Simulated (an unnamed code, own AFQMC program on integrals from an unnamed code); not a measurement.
# CHN (singlet): AFQMC on the coupled-cluster ladder at distance N1–C2 = 1.146 Å, cc-pVDZ

Aim: compute CHN (singlet) with auxiliary-field quantum Monte Carlo on the same integrals as coupled cluster, and set the energies side by side.

Method: cc-pVDZ, frozen cores; program: unnamed code, Gaussian basis, and an in-house AFQMC program on its integrals; all values are calculated.

Plan: PBE (unrestricted); r2SCAN (unrestricted); PBE0 (unrestricted); B3LYP (unrestricted); wB97M-V (unrestricted); B2PLYP (unrestricted); CCSD(T) on RHF; CCSDT(Q) on RHF; Phaseless AFQMC, CISD trial on RHF; Phaseless AFQMC, single-determinant trial on RHF; Free-projection AFQMC, CISD trial on RHF; Phaseless AFQMC, CISD trial on RHF; UHF.

4 further runs of the same task are left out: 4 that didn't finish.

## Step 1: The system

The geometry derives from a PBE0/def2-TZVP stationary point (not a proven minimum). One bond is set to the value named and the two fragments are kept rigid.

3 atoms, charge 0, spin multiplicity 1.

Atoms are counted from 1 here; the program's logs count them from 0.

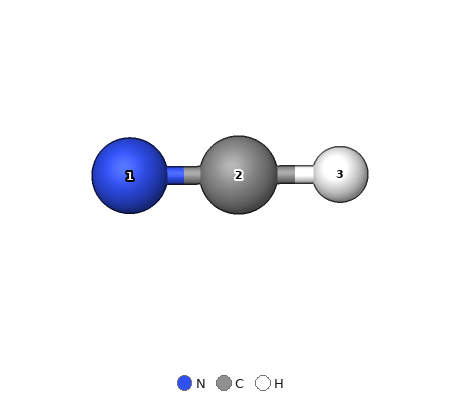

The geometry (nitrogen blue, carbon grey, hydrogen white); atoms are numbered from 1 in the order of the file.

## Step 2: PBE (unrestricted)

File in.yaml:

```yaml
crystal:
  periodic: [false, false, false]
  atoms:
    - {symbol: N, position_ang: [0.000000, 0.000000, 1.119979]}
    - {symbol: C, position_ang: [0.000000, 0.000000, -0.025627]}
    - {symbol: H, position_ang: [0.000000, 0.000000, -1.094352]}
basis:
  gaussian: {orbitals: cc-pVDZ}
magnetization: {spin_polarized: true, initial_magnetization: 0}
hamiltonian: {xc: {name: PBE}}
output: {orbitals: {seedname: orbitals}}
```

On the command line:

```console
> dft run in.yaml --threads 1 --pin off --events-out ev --progress --plain --max-ram 1382MiB
```

The program printed:

```text
Functional definition: PBE
  name "PBE"
  cite "Perdew, Burke & Ernzerhof, Phys. Rev. Lett. 77, 3865 (1996) doi:10.1103/PhysRevLett.77.3865"
  parent pbe
  parameter kappa = 0.804
  parameter beta = 0.06672455060314922
  exchange = pbe_x(kappa = kappa, mu = beta*pi^2/3)
  correlation = pbe_c(beta = beta)
313 factors; integrals over basis functions are off by at most 1.3e-3 eV
mean field evaluation 1: about -2535.9096 eV, gradient 2.6e1 eV
mean field evaluation 2: about -2525.1668 eV, gradient 5.3e1 eV
mean field evaluation 4: about -2539.1959 eV, gradient 1.5e0 eV
mean field evaluation 8: about -2539.2065 eV, gradient 3.3e-2 eV
mean field -2539.20649444 eV, -93.3141175347 hartree, gradient 1.9e-5 eV, S^2 0.000000; 0 other end points of the search recorded, 0 dependent functions left out
reference -2539.20651126 eV, -93.3141181529 hartree; 7, 7 occupied and 26, 26 virtual orbitals, 313 factors
Total energy: -2539.20651126 eV, -93.3141181529 hartree
```

Run time: 0.45 s. Hardware: 1 thread of Arm Neoverse V2, shared host.

From the report: ⟨S²⟩ of the determinant 0.000 (pure singlet: 0.00).

## Step 3: r2SCAN (unrestricted)

in.yaml, as its differences from that of step 2:

```diff
@@ -9,3 +9,2 @@
 magnetization: {spin_polarized: true, initial_magnetization: 0}
-hamiltonian: {xc: {name: PBE}}
-output: {orbitals: {seedname: orbitals}}
+hamiltonian: {xc: {name: r2SCAN}}
```

Launched as before.

The program printed:

```text
Functional definition: r2SCAN
  name "r2SCAN"
  cite "Furness, Kaplan, Ning, Perdew & Sun, J. Phys. Chem. Lett. 11, 8208 (2020) doi:10.1021/acs.jpclett.0c02405"
  cite "Furness, Kaplan, Ning, Perdew & Sun, J. Phys. Chem. Lett. 11, 9248 (2020) doi:10.1021/acs.jpclett.0c03077"
  parent r2scan
  parameter k0 = 0.174
  parameter k1 = 0.065
  parameter a1 = 4.9479
  exchange = r2scan_x(k0 = k0, k1 = k1, a1 = a1)
  correlation = r2scan_c
313 factors; integrals over basis functions are off by at most 1.3e-3 eV
mean field evaluation 1: about -2538.0382 eV, gradient 2.4e1 eV
mean field evaluation 2: about -2530.2473 eV, gradient 4.7e1 eV
mean field evaluation 4: about -2540.7991 eV, gradient 9.9e-1 eV
mean field evaluation 8: about -2540.8061 eV, gradient 1.6e-3 eV
mean field -2540.80607955 eV, -93.3729012033 hartree, gradient 1.2e-5 eV, S^2 0.000000; 0 other end points of the search recorded, 0 dependent functions left out
reference -2540.80608409 eV, -93.3729013700 hartree; 7, 7 occupied and 26, 26 virtual orbitals, 313 factors
Total energy: -2540.80608409 eV, -93.3729013700 hartree
```

Run time: 1 s. Hardware: 1 thread of Arm Neoverse V2, shared host.

From the report: ⟨S²⟩ of the determinant 0.000 (pure singlet: 0.00).

## Step 4: PBE0 (unrestricted)

in.yaml, as its differences from that of step 3:

```diff
@@ -9,2 +9,3 @@
 magnetization: {spin_polarized: true, initial_magnetization: 0}
-hamiltonian: {xc: {name: r2SCAN}}
+hamiltonian: {xc: {name: PBE0}}
+output: {orbitals: {seedname: orbitals}}
```

Launched as before.

The program printed:

```text
Functional definition: PBE0
  name "PBE0"
  cite "Adamo & Barone, J. Chem. Phys. 110, 6158 (1999) doi:10.1063/1.478522"
  cite "Perdew, Burke & Ernzerhof, Phys. Rev. Lett. 77, 3865 (1996) doi:10.1103/PhysRevLett.77.3865"
  parent pbe
  parameter a = 0.25
  parameter kappa = 0.804
  parameter beta = 0.06672455060314922
  exchange = (1 - a)*pbe_x(kappa = kappa, mu = beta*pi^2/3) + a*exact_x
  correlation = pbe_c(beta = beta)
313 factors; integrals over basis functions are off by at most 1.3e-3 eV
mean field evaluation 1: about -2536.8653 eV, gradient 2.3e1 eV
mean field evaluation 2: about -2532.4494 eV, gradient 3.9e1 eV
mean field evaluation 4: about -2539.2428 eV, gradient 5.5e-1 eV
mean field evaluation 8: about -2539.2421 eV, gradient 1.0e-3 eV
mean field -2539.24211994 eV, -93.3154267475 hartree, gradient 3.5e-6 eV, S^2 0.000000; 0 other end points of the search recorded, 0 dependent functions left out
reference -2539.24213249 eV, -93.3154272089 hartree; 7, 7 occupied and 26, 26 virtual orbitals, 313 factors
Total energy: -2539.24213249 eV, -93.3154272089 hartree
```

Wall time 0.45 s (1 thread of Arm Neoverse V2, shared host).

From the report: ⟨S²⟩ of the determinant 0.000 (pure singlet: 0.00).

## Step 5: B3LYP (unrestricted)

in.yaml, as its differences from that of step 4:

```diff
@@ -9,3 +9,2 @@
 magnetization: {spin_polarized: true, initial_magnetization: 0}
-hamiltonian: {xc: {name: PBE0}}
-output: {orbitals: {seedname: orbitals}}
+hamiltonian: {xc: {name: B3LYP}}
```

Launched as before.

The program printed:

```text
Functional definition: B3LYP
  name "B3LYP"
  cite "Stephens, Devlin, Chabalowski & Frisch, J. Phys. Chem. 98, 11623 (1994) doi:10.1021/j100096a001"
  cite "Becke, Phys. Rev. A 38, 3098 (1988) doi:10.1103/PhysRevA.38.3098"
  cite "Lee, Yang & Parr, Phys. Rev. B 37, 785 (1988) doi:10.1103/PhysRevB.37.785"
  cite "Vosko, Wilk & Nusair, Can. J. Phys. 58, 1200 (1980) doi:10.1139/p80-159"
  parameter a0 = 0.2
  parameter ax = 0.72
  parameter ac = 0.81
  exchange = (1 - a0 - ax)*slater_x + ax*b88_x + a0*exact_x
  correlation = (1 - ac)*vwn_rpa_c + ac*lyp_c
313 factors; integrals over basis functions are off by at most 1.3e-3 eV
mean field evaluation 1: about -2539.5338 eV, gradient 2.5e1 eV
mean field evaluation 2: about -2533.3612 eV, gradient 4.4e1 eV
mean field evaluation 4: about -2542.3525 eV, gradient 7.0e-1 eV
mean field evaluation 8: about -2542.3535 eV, gradient 2.2e-3 eV
mean field -2542.35349205 eV, -93.4297675636 hartree, gradient 2.0e-5 eV, S^2 0.000000; 0 other end points of the search recorded, 0 dependent functions left out
reference -2542.35362569 eV, -93.4297724750 hartree; 7, 7 occupied and 26, 26 virtual orbitals, 313 factors
Total energy: -2542.35362569 eV, -93.4297724750 hartree
```

Run time: 0.48 s. Hardware: 1 thread of Arm Neoverse V2, shared host.

From the report: ⟨S²⟩ of the determinant 0.000 (pure singlet: 0.00).

## Step 6: wB97M-V (unrestricted)

in.yaml, as its differences from that of step 5:

```diff
@@ -9,2 +9,3 @@
 magnetization: {spin_polarized: true, initial_magnetization: 0}
-hamiltonian: {xc: {name: B3LYP}}
+hamiltonian: {xc: {name: wB97M-V}}
+output: {orbitals: {seedname: orbitals}}
```

Same command.

The program printed:

```text
Functional definition: wB97M-V
  name "wB97M-V"
  cite "Mardirossian & Head-Gordon, J. Chem. Phys. 144, 214110 (2016) doi:10.1063/1.4952647"
  cite "Becke, J. Chem. Phys. 107, 8554 (1997) doi:10.1063/1.475007"
  cite "Vydrov & Van Voorhis, J. Chem. Phys. 133, 244103 (2010) doi:10.1063/1.3521275"
  # Of w^i u^j: cxij and so on, Table III.
  parameter omega = 0.3/bohr
  parameter cx = 0.15
  parameter cx01 = 1.007
  parameter cx10 = 0.259
  parameter css00 = 0.443
  parameter css04 = -1.437
  parameter css10 = -4.535
  parameter css20 = -3.390
  parameter css43 = 4.278
  parameter cos00 = 1.000
  parameter cos10 = 1.358
  parameter cos20 = 2.924
  parameter cos21 = -8.812
  parameter cos60 = -1.390
  parameter cos61 = 9.142
  parameter b = 6.0
  parameter c = 0.01
  gx(w, u) = 1 - cx + cx01*u + cx10*w
  gss(w, u) = css00 + css04*u^4 + css10*w + css20*w^2 + css43*w^4*u^3
  gos(w, u) = cos00 + cos10*w + (cos20 + cos21*u)*w^2 + (cos60 + cos61*u)*w^6
  exchange = spin_sum(e_x_unif_sr(omega)*gx(b97_w, b97_u_x)) + cx*exact_x_sr(omega) + exact_x_lr(omega)
  correlation = spin_sum(e_c_pw_mod_same_spin*gss(b97_w, b97_u_same))
      + integral(e_c_pw_mod_opposite_spin*gos(b97_w_opposite, b97_u_opposite)) + vv10(b, c)
313 factors; integrals over basis functions are off by at most 1.3e-3 eV
89 factors; integrals over basis functions are off by at most 3.6e-5 eV
mean field evaluation 1: about -2539.3198 eV, gradient 2.2e1 eV
mean field evaluation 2: about -2538.0177 eV, gradient 3.0e1 eV
mean field evaluation 4: about -2541.5200 eV, gradient 6.6e-1 eV
mean field evaluation 8: about -2541.5228 eV, gradient 1.4e-3 eV
mean field -2541.52284760 eV, -93.3992419433 hartree, gradient 2.3e-5 eV, S^2 0.000000; 0 other end points of the search recorded, 0 dependent functions left out
reference -2541.52286666 eV, -93.3992426438 hartree; 7, 7 occupied and 26, 26 virtual orbitals, 313 factors
Total energy: -2541.52286666 eV, -93.3992426438 hartree
```

Run time: 1.6 s. Hardware: 1 thread of Arm Neoverse V2, shared host.

From the report: ⟨S²⟩ of the determinant 0.000 (pure singlet: 0.00).

## Step 7: B2PLYP (unrestricted)

in.yaml, as its differences from that of step 6:

```diff
@@ -9,3 +9,3 @@
 magnetization: {spin_polarized: true, initial_magnetization: 0}
-hamiltonian: {xc: {name: wB97M-V}}
-output: {orbitals: {seedname: orbitals}}
+hamiltonian: {xc: {name: B2PLYP}}
+correlation: {electrons: outside_noble_gas}
```

Launched as before.

The program printed:

```text
Functional definition: B2PLYP
  name "B2PLYP"
  cite "Grimme, J. Chem. Phys. 124, 034108 (2006) doi:10.1063/1.2148954"
  cite "Becke, Phys. Rev. A 38, 3098 (1988) doi:10.1103/PhysRevA.38.3098"
  cite "Lee, Yang & Parr, Phys. Rev. B 37, 785 (1988) doi:10.1103/PhysRevB.37.785"
  parameter a = 0.53
  parameter c = 0.27
  exchange = (1 - a)*b88_x + a*exact_x
  correlation = (1 - c)*lyp_c + c*(mp2_os + mp2_ss)
313 factors; integrals over basis functions are off by at most 1.3e-3 eV
mean field evaluation 1: about -2535.3388 eV, gradient 2.1e1 eV
mean field evaluation 2: about -2535.3381 eV, gradient 2.1e1 eV
mean field evaluation 4: about -2537.3099 eV, gradient 3.2e0 eV
mean field evaluation 8: about -2537.3610 eV, gradient 2.1e-2 eV
mean field -2537.36103666 eV, -93.2462982120 hartree, gradient 6.5e-6 eV, S^2 0.000000; 0 other end points of the search recorded, 0 dependent functions left out
2 core orbitals not correlated: weight in the atoms' cores, before any rotation towards them, 1.000 or more for the frozen orbitals, at most 0.000 for the correlated occupied ones
reference -2537.36112138 eV, -93.2463013256 hartree; 5, 5 occupied and 26, 26 virtual orbitals, 313 factors
second order -9.71052555 eV of doubles, -0.00000000 eV of singles
Total energy: -2539.98296328 eV, -93.3426522382 hartree
```

It took 0.54 s on 1 thread of Arm Neoverse V2, shared host.

From the report: ⟨S²⟩ of the determinant 0.000 (pure singlet: 0.00).

## Step 8: CCSD(T) on RHF

in.yaml, as its differences from that of step 7:

```diff
@@ -8,4 +8,3 @@
   gaussian: {orbitals: cc-pVDZ}
-magnetization: {spin_polarized: true, initial_magnetization: 0}
-hamiltonian: {xc: {name: B2PLYP}}
-correlation: {electrons: outside_noble_gas}
+magnetization: {spin_polarized: false}
+correlation: {method: ccsd_t, electrons: outside_noble_gas, hamiltonian_folder: ham}
```

Launched as before.

The program printed:

```text
Functional definition: HF
  name "HF"
  cite "Fock, Z. Phys. 61, 126 (1930) doi:10.1007/BF01340294"
  parent pbe
  exchange = exact_x
  correlation = 0
313 factors; integrals over basis functions are off by at most 1.3e-3 eV
mean field evaluation 1: about -2525.7522 eV, gradient 2.6e1 eV
mean field evaluation 2: about -2525.7542 eV, gradient 2.6e1 eV
mean field evaluation 4: about -2527.4731 eV, gradient 2.3e0 eV
mean field evaluation 8: about -2527.4987 eV, gradient 1.1e-4 eV
mean field evaluation 16: about -2527.4960 eV, gradient 1.7e-1 eV
mean field -2527.49868096 eV, -92.8838633253 hartree, gradient 1.8e-6 eV, S^2 0.000000; 0 other end points of the search recorded, 0 dependent functions left out
2 core orbitals not correlated: weight in the atoms' cores, before any rotation towards them, 1.000 or more for the frozen orbitals, at most 0.000 for the correlated occupied ones
reference -2527.49868096 eV, -92.8838633253 hartree; 5, 5 occupied and 26, 26 virtual orbitals, 313 factors
second order -7.68819568 eV of doubles, -0.00000000 eV of singles
cycle   1  -7.59915803 eV  change    8.9e-2 eV  update   7.4e-2
cycle   2  -7.87140466 eV  change   -2.7e-1 eV  update   2.3e-2
cycle   3  -7.93703601 eV  change   -6.6e-2 eV  update   1.1e-2
cycle   4  -7.94090933 eV  change   -3.9e-3 eV  update   3.1e-3
cycle   5  -7.94411148 eV  change   -3.2e-3 eV  update   1.1e-3
cycle   6  -7.94426512 eV  change   -1.5e-4 eV  update   2.3e-4
cycle   7  -7.94432664 eV  change   -6.2e-5 eV  update   4.6e-5
cycle   8  -7.94434755 eV  change   -2.1e-5 eV  update   1.3e-5
cycle   9  -7.94434322 eV  change    4.3e-6 eV  update   3.7e-6
perturbative correction -0.31727117 eV, -0.0116595005 hartree
Total energy: -2535.76029535 eV, -93.1874720542 hartree
```

Run time: 0.21 s. Hardware: 1 thread of Arm Neoverse V2, shared host.

From the report: correlation -8.2616 eV; T1 0.013; largest double amplitude 0.10.

This run also writes the integrals to the folder ham.

## Step 9: CCSDT(Q) on RHF

in.yaml, as its differences from that of step 8:

```diff
@@ -9,2 +9,2 @@
 magnetization: {spin_polarized: false}
-correlation: {method: ccsd_t, electrons: outside_noble_gas, hamiltonian_folder: ham}
+correlation: {method: ccsdt_q, electrons: outside_noble_gas}
```

Launched as before.

The program printed:

```text
Functional definition: HF
  name "HF"
  cite "Fock, Z. Phys. 61, 126 (1930) doi:10.1007/BF01340294"
  parent pbe
  exchange = exact_x
  correlation = 0
569 factors; integrals over basis functions are off by at most 1.8e-7 eV
mean field evaluation 1: about -2525.7522 eV, gradient 2.6e1 eV
mean field evaluation 2: about -2525.7542 eV, gradient 2.6e1 eV
mean field evaluation 4: about -2527.4731 eV, gradient 2.3e0 eV
mean field evaluation 8: about -2527.4987 eV, gradient 1.1e-4 eV
mean field evaluation 16: about -2527.4960 eV, gradient 1.7e-1 eV
mean field -2527.49870995 eV, -92.8838643905 hartree, gradient 1.9e-6 eV, S^2 0.000000; 0 other end points of the search recorded, 0 dependent functions left out
2 core orbitals not correlated: weight in the atoms' cores, before any rotation towards them, 1.000 or more for the frozen orbitals, at most 0.000 for the correlated occupied ones
reference -2527.49870995 eV, -92.8838643905 hartree; 5, 5 occupied and 26, 26 virtual orbitals, 569 factors
second order -7.68820132 eV of doubles, -0.00000000 eV of singles
cycle   1  -7.59915081 eV  change    8.9e-2 eV  update   8.9e-2
cycle   2  -8.04278006 eV  change   -4.4e-1 eV  update   4.1e-2
cycle   3  -8.27882070 eV  change   -2.4e-1 eV  update   1.7e-2
cycle   4  -8.26391823 eV  change    1.5e-2 eV  update   5.4e-3
cycle   5  -8.26180560 eV  change    2.1e-3 eV  update   3.0e-3
cycle   6  -8.26664680 eV  change   -4.8e-3 eV  update   8.9e-4
cycle   7  -8.26783261 eV  change   -1.2e-3 eV  update   4.0e-4
cycle   8  -8.26740809 eV  change    4.2e-4 eV  update   1.2e-4
cycle   9  -8.26734426 eV  change    6.4e-5 eV  update   3.9e-5
cycle  10  -8.26739582 eV  change   -5.2e-5 eV  update   1.3e-5
cycle  11  -8.26737282 eV  change    2.3e-5 eV  update   6.0e-6
cycle  12  -8.26737330 eV  change   -4.8e-7 eV  update   2.1e-6
cycle  13  -8.26737547 eV  change   -2.2e-6 eV  update   9.5e-7
cycle  14  -8.26737581 eV  change   -3.4e-7 eV  update   3.3e-7
perturbative correction -0.03764562 eV, -0.0013834509 hartree
Total energy: -2535.80373138 eV, -93.1890682985 hartree
```

It took 1.9 s on 1 thread of Arm Neoverse V2, shared host.

From the report: correlation -8.3050 eV; T1 0.013; largest double amplitude 0.11.

## Step 10: Phaseless AFQMC, CISD trial on RHF

It reads the integrals that the CCSD(T) run on this determinant wrote.

On the command line:

```console
> afqmc ham --method phaseless --trial cisd --walkers 100 --populations 1 --least-time 40 --time-step 0.005 --steps-per-block 50 --equilibration-blocks 28 --max-blocks 300 --target-error 0.00038 --factor-cut 1e-05 --seed 3146 --release-times 0.24,0.51,0.99,1.62,2.4 --release-step 0.03 --release-every 4 --taylor-order 6
```

The program printed:

```text
orbitals 31  electrons 5 5  factors 232 of 313
reference energy -92.88386333 Eh
CCSD correlation -0.29194922 Eh in 10 cycles, weight of the determinant in the CISD state 0.8896
energy of the start -93.175813 Eh
 block  time / (1/Eh)  mean weight  energy / Eh
     1     0.250  0.9984  -93.173821
     2     0.500  1.0006  -93.179277
     3     0.750  1.0018  -93.177913
     4     1.000  0.9989  -93.185460
     5     1.250  1.0002  -93.184697
     6     1.500  0.9982  -93.183630
     7     1.750  0.9983  -93.186050
     8     2.000  0.9990  -93.192895
     9     2.250  1.0020  -93.191338
    10     2.500  0.9987  -93.194791
    17     4.250  0.9999  -93.185571
    25     6.250  0.9983  -93.184941
    33     8.250  0.9998  -93.175872
    41    10.250  1.0002  -93.234677
    49    12.250  0.9992  -93.189648
    57    14.250  0.9997  -93.184616
    65    16.250  1.0011  -93.222999
    73    18.250  1.0014  -93.194861
    81    20.250  0.9982  -93.188611
    89    22.250  1.0011  -93.186544
    97    24.250  0.9995  -93.189691
   105    26.250  0.9992  -93.190565
   113    28.250  0.9984  -93.195488
   121    30.250  1.0022  -93.194198
   129    32.250  0.9997  -93.184879
   137    34.250  0.9995  -93.184066
   145    36.250  0.9996  -93.180686
   153    38.250  1.0014  -93.188866
   161    40.250  1.0010  -93.197965
   169    42.250  0.9996  -93.183990
   177    44.250  1.0031  -93.201331
   185    46.250  0.9978  -93.184537
   193    48.250  1.0003  -93.182754
   201    50.250  0.9981  -93.202434
   209    52.250  1.0022  -93.193594
   217    54.250  0.9984  -93.191387
   225    56.250  0.9994  -93.186022
   233    58.250  0.9993  -93.189306
   241    60.250  0.9977  -93.187621
   249    62.250  1.0002  -93.192428
   257    64.250  0.9981  -93.204723
   265    66.250  0.9996  -93.192850
   273    68.250  0.9990  -93.187287
   281    70.250  1.0001  -93.190756
   289    72.250  1.0006  -93.180614
   297    74.250  0.9934  -93.222917
   305    76.250  1.0007  -93.196782
   313    78.250  0.9999  -93.185422
   321    80.250  1.0002  -93.182141
blocks merged  error / Eh  count
     1  0.000461  300
     2  0.000579  150
     4  0.000703  75
     8  0.000813  37
    16  0.000839  18
    32  0.000724  9
released: time / (1/Eh)  energy / Eh  error  mean overlap
  0.24  -93.189468  0.000653  0.9979
  0.51  -93.189233  0.000504  0.9998
  0.99  -93.189767  0.000491  0.9945
  1.62  -93.188789  0.000583  0.9926
  2.40  -93.188925  0.000694  0.9885
energy -93.190229 +/- 0.000839 Eh
```

Energy -2535.8353 ± 0.0228 eV. Caveats: constraint bias not in the error; error above the target.

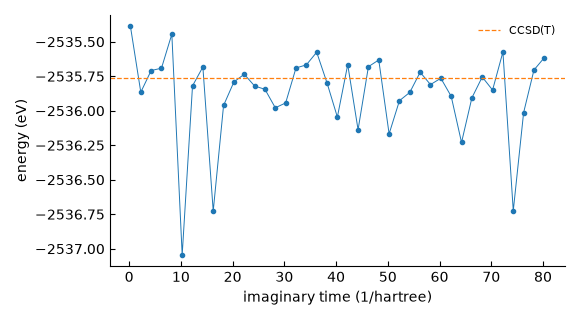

Block energies along the walk.

(Continued in part 2 of 2.)
